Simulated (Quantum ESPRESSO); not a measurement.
# A hop: V_O in SnO₂

An O vacancy in SnO₂ (P4₂/mnm), in a supercell of 72 atoms. A path for an O atom between two relaxed sites was found by the nudged elastic band method with three images, the highest of which climbs to the saddle (PBEsol, Quantum ESPRESSO). Points are images; the line only guides the eye.

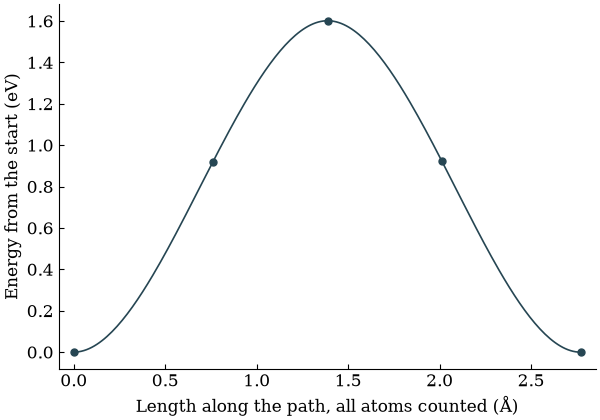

The barrier is 1.60 eV, the same both ways to within 0.01 eV. With an assumed attempt frequency of 10¹³ per second, that means about 820 hops per second at 800 K.

Unless a measurement is named, the values are calculated.

Run time: 86 min on 4 MPI ranks of Arm Neoverse V1, shared host (Quantum ESPRESSO's neb.x, nudged elastic band, PBEsol, Sn24O47, 71 atoms, cutoff 489.8 eV).

[This study's Quantum ESPRESSO runs used version 7.5.]
